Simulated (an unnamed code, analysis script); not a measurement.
# Holding the magnetic moment of YCo₅

YCo₅ in the hexagonal space group P6/mmm, with a = 4.942 Å and c = 3.976 Å. The total spin moment was held at a series of values (the cell holds 6 atoms), computed with PBE in the unnamed code (a plane-wave cutoff of 420 eV and 9 × 9 × 10 k-points). The second plot shows the slope dE/dM, which is the magnetic field needed to hold each moment. Energies count from the state without a moment.

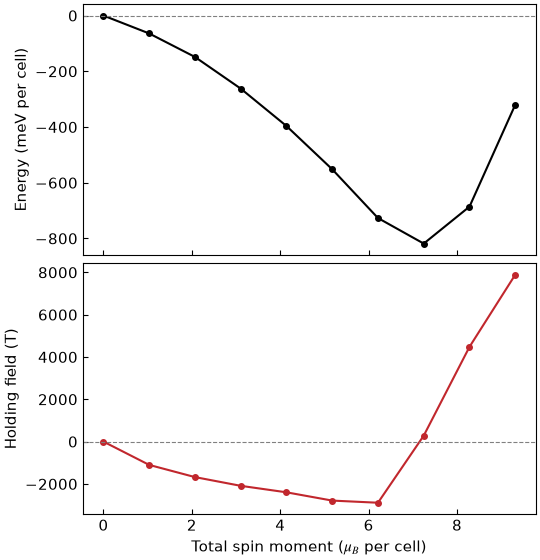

The curve falls from the start: without spin the crystal is unstable towards a moment, as by Stoner's criterion. A run with a free moment settles at 7.17 μB per cell, where the slope vanishes. The lowest point of the curve is 818 meV below the state without spin. Holding 9.32 μB would take about 7900 T, far more than any laboratory magnet gives. The real crystal is a ferromagnet below about 980 K (arXiv:1806.04650).

Wall times in the study that this comes from, which may hold more runs than are used here (unnamed code, YCo5, 6 atoms, k-mesh 9×9×10, cutoff 420 eV), on shared hosts:

| run | level | hardware | runs | wall time |
| --- | --- | --- | --- | --- |
| SCF, from a saved state | PBE, spin-polarised | 2 threads of Arm Neoverse V1 | 1 | 36 s |
| SCF | PBE | 1 thread of Arm Neoverse V1 | 2 | 20 to 21 s each |
| SCF | PBE, spin-polarised | 1 thread of Arm Neoverse V1 | 13 | 70 s to 2.8 min each |

Each time is that of one step. Some steps read the files of earlier runs, which need not all be listed here.
